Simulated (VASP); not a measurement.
# Electron bands of ZnS, by element

Wurtzite-2H (ZnS) (space group P6₃mc, No. 186), with a = 3.739 Å and c = 6.143 Å. An LDA calculation by VASP (6 × 6 × 3 k-points). The size of the dots shows how much of each state lies on each element, as shares of the weight projected on atoms.

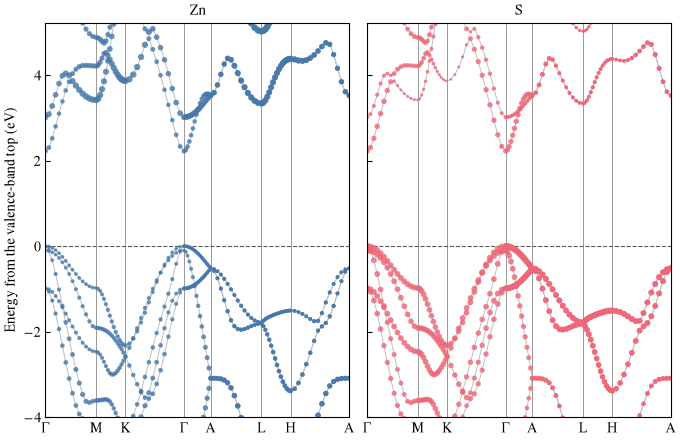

At the valence-band top, at Γ, 74 % of the weight lies on S and 26 % on Zn. At the conduction-band bottom, at Γ, 53 % of the weight lies on S and 47 % on Zn. Both band edges lie at Γ on this path. The gap is 2.22 eV and direct on this path, to within 0.01 eV. Gaps from LDA tend to fall short of measured ones, often by a third or more.

Measured cost: 13 s on 4 MPI ranks of Intel Xeon 6975P-C (Granite Rapids), shared host (VASP, SCF and bands, LDA, ZnS, 4 atoms, k-mesh 6×6×3, cutoff 400 eV).
